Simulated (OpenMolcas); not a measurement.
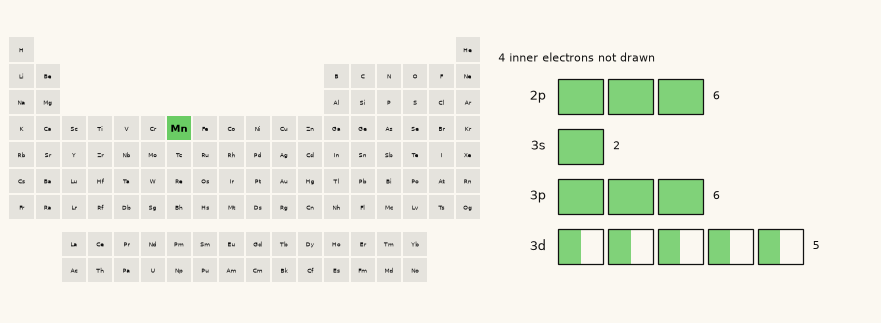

Left, the place of manganese in the periodic table; right, the outer shells of the leading configuration of the lowest level: a box for each of the 2l + 1 orbitals, shaded by the share of the shell that is filled, with the electron count at the right.

## Run report: Mn²⁺, multiconfigurational calculation (part 1 of 2)

System: Mn²⁺, among 5 point charges of −1 e at 2.25 Å, trigonal bipyramid (D3h), axial distortion 0.92, whose field is part of the energies.
Method: state-averaged CASSCF, active space 5 electrons in the shell 3d, basis ANO-RCC-VTZP, DKH2 scalar Hamiltonian, spin-orbit coupling by RASSI with atomic mean-field integrals (OpenMolcas).

**Input file**
```
&GATEWAY
Coord
1

Mn 0.0 0.0 0.0
Basis=ANO-RCC-VTZP
Group=NoSym
NoMove
AngMom=0.0 0.0 0.0
AMFI
XField
5 Angstrom 0
2.250000 0.000000 0.000000 -1.000000
-1.125000 1.948557 0.000000 -1.000000
-1.125000 -1.948557 0.000000 -1.000000
0.000000 0.000000 2.070000 -1.000000
0.000000 0.000000 -2.070000 -1.000000
&SEWARD
&RASSCF
FileOrb=start.orb
Symmetry=1
Spin=6
nActEl=5 0 0
Inactive=9
Ras2=5
CIRoot=1 1 1
SDav=1
CIMx=300
Iter=120 100
PrWF=0.3
OrbListing=Nothing
MaxOrb=0
>>> COPY $Project.JobIph JOB001
&RASSCF
FileOrb=start.orb
Symmetry=1
Spin=4
nActEl=5 0 0
Inactive=9
Ras2=5
CIRoot=24 24 1
SDav=24
CIMx=300
Iter=120 100
PrWF=0.3
OrbListing=Nothing
MaxOrb=0
>>> COPY $Project.JobIph JOB002
&RASSCF
FileOrb=start.orb
Symmetry=1
Spin=2
nActEl=5 0 0
Inactive=9
Ras2=5
CIRoot=75 75 1
SDav=75
CIMx=300
Iter=120 100
PrWF=0.3
OrbListing=Nothing
MaxOrb=0
>>> COPY $Project.JobIph JOB003
&RASSI
NrOfJobIphs=3 1 24 75
1
1 2 3 4 5 6 7 8 9 10 11 12 13 14 15 16 17 18 19 20 21 22 23 24
1 2 3 4 5 6 7 8 9 10 11 12 13 14 15 16 17 18 19 20 21 22 23 24 25 26 27
28 29 30 31 32 33 34 35 36 37 38 39 40 41 42 43 44 45 46 47 48 49 50 51
52 53 54 55 56 57 58 59 60 61 62 63 64 65 66 67 68 69 70 71 72 73 74 75
IphNames
JOB001
JOB002
JOB003
EJob
SpinOrbit
DIPRint=1.0
SOCoupling=1000.0
Subsets=2
Property=9
'ANGMOM' 1 'ANGMOM' 2 'ANGMOM' 3 'MLTPL  1' 1 'MLTPL  1' 2 'MLTPL  1' 3
'AMFI' 1 'AMFI' 2 'AMFI' 3
SOProperty=3
'ANGMOM' 1 'ANGMOM' 2 'ANGMOM' 3
```

The file start.orb holds starting orbitals from an earlier step. A driver script formed the levels outside the program, from RASSI's spin-orbit matrix and the active-space energies, averaged over the components of each term or state.

**The program's output (extracts)**
```
--- SEWARD ---
Basis set label: MN.ANO-RCC...6S5P3D2F1G.

      Electronic valence basis set:
      ------------------
      Associated Effective Charge  25.000000 au
      Associated Actual Charge     25.000000 au
      Nuclear Model: Point charge

      Shell  nPrim  nBasis  Cartesian Spherical Contaminant
         s      21       6        X
         p      15       5        X
         d      10       3                 X
         f       6       2                 X
         g       4       1                 X
                  Relativistic Douglas-Kroll-Hess integrals:
                    - DKH order of Hamiltonian: 2
                    - DKH order of Properties : 0
                  Atomic mean-field integrals
--- RASSCF ---
Wave function specifications:
      -----------------------------

      Number of closed shell electrons          18
      Number of electrons in active shells       5
      Max number of holes in RAS1 space          0
      Max nr of electrons in RAS3 space          0
      Number of inactive orbitals                9
      Number of active orbitals                  5
      Number of secondary orbitals              45
      Spin quantum number                      2.5
      State symmetry                             1
Orbital specifications:
      -----------------------

      Symmetry species                           1
                                                 a
      Frozen orbitals                            0
      Inactive orbitals                          9
      Active orbitals                            5
      RAS1 orbitals                              0
      RAS2 orbitals                              5
      RAS3 orbitals                              0
      Secondary orbitals                        45
      Deleted orbitals                           0
      Number of basis functions                 59
      Number of CSFs                             1
      Number of root(s) required                 1
      Iter CI   SX   CI       RASSCF       Energy    max ROT     max BLB   max BLB  Level Ln srch  Step   QN
          iter iter root      energy       change     param      element    value   shift minimum  type update
 Nr of preliminary CI iterations:   1
      Total energies have been shifted. Add                -1000.00 au
        1   1   13    1  -159.01174839    0.00E+00  -9.08E-02   12  29 1  1.17E-01*  0.22   0.00    SX    NO
        2   1   13    1  -159.03777686   -2.60E-02* -2.30E-02    7  21 1  1.01E-01*  0.34   0.00    SX    NO
        3   1   12    1  -159.04215169   -4.37E-03* -1.37E-02    9  23 1 -4.50E-02*  0.28   0.00    SX    NO
        4   1   12    1  -159.04327518   -1.12E-03* -7.49E-03    7  21 1  2.72E-02*  0.31   0.00    SX    NO
        5   1   12    1  -159.04363675   -3.62E-04*  2.67E-03    9  23 1 -1.46E-02*  0.29   0.65    QN   YES
        6   1    9    1  -159.04379142   -1.55E-04*  6.05E-04   12  17 1  3.30E-04*  0.30   1.01    QN   YES
        7   1    8    1  -159.04379206   -6.49E-07*  4.54E-04   12  17 1  1.56E-04*  0.30   1.75    LS   YES
        8   1    8    1  -159.04379221   -1.46E-07* -6.56E-05    8  22 1  1.18E-04*  0.30   1.00    QN   YES
        9   1    7    1  -159.04379223   -1.89E-08*  1.66E-05   12  29 1 -1.67E-05   0.30   1.13    QN   YES
       10   1    5    1  -159.04379223   -7.43E-10   4.59E-06    9  23 1 -4.54E-06   0.30   1.26    QN   YES
      Convergence after 10 iterations
       11   1    5    1  -159.04379223   -6.75E-11   4.59E-06    7  24 1  6.63E-07   0.30   1.26    QN   YES
      Natural orbitals and occupation numbers for root  1
      sym 1:   1.000000   1.000000   1.000000   1.000000   1.000000
::    RASSCF root number  1 Total energy:  -1159.04379223
--- RASSCF ---
Wave function specifications:
      -----------------------------

      Number of closed shell electrons          18
      Number of electrons in active shells       5
      Max number of holes in RAS1 space          0
      Max nr of electrons in RAS3 space          0
      Number of inactive orbitals                9
      Number of active orbitals                  5
      Number of secondary orbitals              45
      Spin quantum number                      1.5
      State symmetry                             1
Orbital specifications:
      -----------------------

      Symmetry species                           1
                                                 a
      Frozen orbitals                            0
      Inactive orbitals                          9
      Active orbitals                            5
      RAS1 orbitals                              0
      RAS2 orbitals                              5
      RAS3 orbitals                              0
      Secondary orbitals                        45
      Deleted orbitals                           0
      Number of basis functions                 59
      Number of CSFs                            24
      Number of root(s) required                24
      Iter CI   SX   CI       RASSCF       Energy    max ROT     max BLB   max BLB  Level Ln srch  Step   QN
          iter iter root      energy       change     param      element    value   shift minimum  type update
 Nr of preliminary CI iterations:   1
      Total energies have been shifted. Add                -1000.00 au
        1   1   12    0  -158.85691127    0.00E+00   1.76E-02   12  29 1 -2.18E-02*  0.30   0.00    SX    NO
        2   1   11    0  -158.85828600   -1.37E-03*  3.21E-03    8  22 1 -2.24E-02*  0.27   0.00    SX    NO
        3   1   11    0  -158.85845627   -1.70E-04* -3.14E-03    7  21 1  7.68E-03*  0.28   0.00    SX    NO
        4   1   10    0  -158.85850265   -4.64E-05*  1.55E-03    9  23 1 -5.92E-03*  0.28   0.00    SX    NO
        5   1   10    0  -158.85851756   -1.49E-05* -6.17E-04    8  22 1  3.11E-03*  0.28   0.63    QN   YES
        6   1    7    0  -158.85852536   -7.80E-06*  1.19E-04   12  15 1  6.10E-05   0.28   1.01    QN   YES
        7   1    7    0  -158.85852538   -2.29E-08*  1.13E-04   12  15 1  3.12E-05   0.28   1.75    QN   YES
        8   1    5    0  -158.85852539   -6.38E-09   1.02E-05    8  22 1  6.10E-06   0.28   1.05    QN   YES
      Convergence after  8 iterations
        9   1    5    0  -158.85852539   -1.39E-10   1.02E-05    8  22 1  2.52E-06   0.28   1.05    QN   YES
      Natural orbitals and occupation numbers for root  1
      sym 1:   1.000227   1.036849   0.507650   1.492123   0.963151
      Natural orbitals and occupation numbers for root  2
      sym 1:   1.000227   1.492123   0.507650   1.036849   0.963151
      Natural orbitals and occupation numbers for root  3
      sym 1:   1.000000   1.145541   0.854459   1.000000   1.000000
::    RASSCF root number  1 Total energy:  -1158.89953114
::    RASSCF root number  2 Total energy:  -1158.89953114
::    RASSCF root number  3 Total energy:  -1158.89862726
::    RASSCF root number  4 Total energy:  -1158.89862726
::    RASSCF root number  5 Total energy:  -1158.89813677
::    RASSCF root number  6 Total energy:  -1158.89808986
::    RASSCF root number  7 Total energy:  -1158.89763584
::    RASSCF root number  8 Total energy:  -1158.89763584
::    RASSCF root number  9 Total energy:  -1158.89702098
::    RASSCF root number 10 Total energy:  -1158.87605118
::    RASSCF root number 11 Total energy:  -1158.87605118
::    RASSCF root number 12 Total energy:  -1158.87543643
::    RASSCF root number 13 Total energy:  -1158.86407612
::    RASSCF root number 14 Total energy:  -1158.86407612
::    RASSCF root number 15 Total energy:  -1158.86153108
::    RASSCF root number 16 Total energy:  -1158.85931385
::    RASSCF root number 17 Total energy:  -1158.85931385
::    RASSCF root number 18 Total energy:  -1158.79968930
::    RASSCF root number 19 Total energy:  -1158.79950002
::    RASSCF root number 20 Total energy:  -1158.79948710
::    RASSCF root number 21 Total energy:  -1158.79824287
::    RASSCF root number 22 Total energy:  -1158.79824287
::    RASSCF root number 23 Total energy:  -1158.79438064
::    RASSCF root number 24 Total energy:  -1158.79438064
--- RASSCF ---
Wave function specifications:
      -----------------------------

      Number of closed shell electrons          18
      Number of electrons in active shells       5
      Max number of holes in RAS1 space          0
      Max nr of electrons in RAS3 space          0
      Number of inactive orbitals                9
      Number of active orbitals                  5
      Number of secondary orbitals              45
      Spin quantum number                      0.5
      State symmetry                             1
Orbital specifications:
      -----------------------

      Symmetry species                           1
                                                 a
      Frozen orbitals                            0
      Inactive orbitals                          9
      Active orbitals                            5
      RAS1 orbitals                              0
      RAS2 orbitals                              5
      RAS3 orbitals                              0
      Secondary orbitals                        45
      Deleted orbitals                           0
      Number of basis functions                 59
      Number of CSFs                            75
      Number of root(s) required                75
      Iter CI   SX   CI       RASSCF       Energy    max ROT     max BLB   max BLB  Level Ln srch  Step   QN
          iter iter root      energy       change     param      element    value   shift minimum  type update
 Nr of preliminary CI iterations:   1
      Total energies have been shifted. Add                -1000.00 au
        1   1   11    0  -158.74834745    0.00E+00   1.07E-02   12  29 1 -1.32E-02*  0.28   0.00    SX    NO
        2   1   11    0  -158.74885538   -5.08E-04* -2.01E-03    8  22 1 -1.38E-02*  0.26   0.00    SX    NO
        3   1   11    0  -158.74892042   -6.50E-05* -2.06E-03    8  22 1  5.13E-03*  0.27   0.00    SX    NO
        4   1   10    0  -158.74893956   -1.91E-05*  1.07E-03    9  23 1 -3.96E-03*  0.26   0.00    SX    NO
        5   1   10    0  -158.74894625   -6.69E-06*  4.31E-04    8  22 1  2.20E-03*  0.26   0.62    QN   YES
        6   1    6    0  -158.74895017   -3.91E-06*  1.03E-04   12  15 1  5.26E-05   0.26   1.01    QN   YES
        7   1    6    0  -158.74895018   -1.38E-08*  1.15E-04   12  15 1  2.85E-05   0.26   1.95    QN   YES
        8   1    5    0  -158.74895018   -5.05E-09   6.39E-06    8  22 1  4.55E-06   0.26   1.03    QN   YES
      Convergence after  8 iterations
        9   1    5    0  -158.74895018   -6.68E-11   6.39E-06    7  21 1  1.68E-06   0.26   1.03    QN   YES
      Natural orbitals and occupation numbers for root  1
      sym 1:   1.000551   1.208550   1.208580   0.582864   0.999456
      Natural orbitals and occupation numbers for root  2
      sym 1:   0.999456   1.208580   1.208550   0.582864   1.000551
      Natural orbitals and occupation numbers for root  3
      sym 1:   1.152241   1.157305   1.010300   0.735760   0.944393
::    RASSCF root number  1 Total energy:  -1158.83772631
::    RASSCF root number  2 Total energy:  -1158.83772631
::    RASSCF root number  3 Total energy:  -1158.83710276
::    RASSCF root number  4 Total energy:  -1158.83710276
::    RASSCF root number  5 Total energy:  -1158.83681210
::    RASSCF root number  6 Total energy:  -1158.83681210
::    RASSCF root number  7 Total energy:  -1158.83653670
::    RASSCF root number  8 Total energy:  -1158.83648103
::    RASSCF root number  9 Total energy:  -1158.83648081
::    RASSCF root number 10 Total energy:  -1158.83598495
::    RASSCF root number 11 Total energy:  -1158.83598495
::    RASSCF root number 12 Total energy:  -1158.83581912
::    RASSCF root number 13 Total energy:  -1158.83581911
::    RASSCF root number 14 Total energy:  -1158.81373440
::    RASSCF root number 15 Total energy:  -1158.81373440
::    RASSCF root number 16 Total energy:  -1158.80920244
::    RASSCF root number 17 Total energy:  -1158.80920244
::    RASSCF root number 18 Total energy:  -1158.80853804
::    RASSCF root number 19 Total energy:  -1158.80468014
::    RASSCF root number 20 Total energy:  -1158.80441992
::    RASSCF root number 21 Total energy:  -1158.80433075
::    RASSCF root number 22 Total energy:  -1158.80365083
::    RASSCF root number 23 Total energy:  -1158.80365083
::    RASSCF root number 24 Total energy:  -1158.79949933
::    RASSCF root number 25 Total energy:  -1158.79949933
::    RASSCF root number 26 Total energy:  -1158.79457559
::    RASSCF root number 27 Total energy:  -1158.79457559
::    RASSCF root number 28 Total energy:  -1158.79236583
::    RASSCF root number 29 Total energy:  -1158.79236437
::    RASSCF root number 30 Total energy:  -1158.79056608
```

(Continued in part 2.) Outcome of the run: converged.

The OpenMolcas run behind this needed 31 s (wall time) on one thread (processor not recorded).
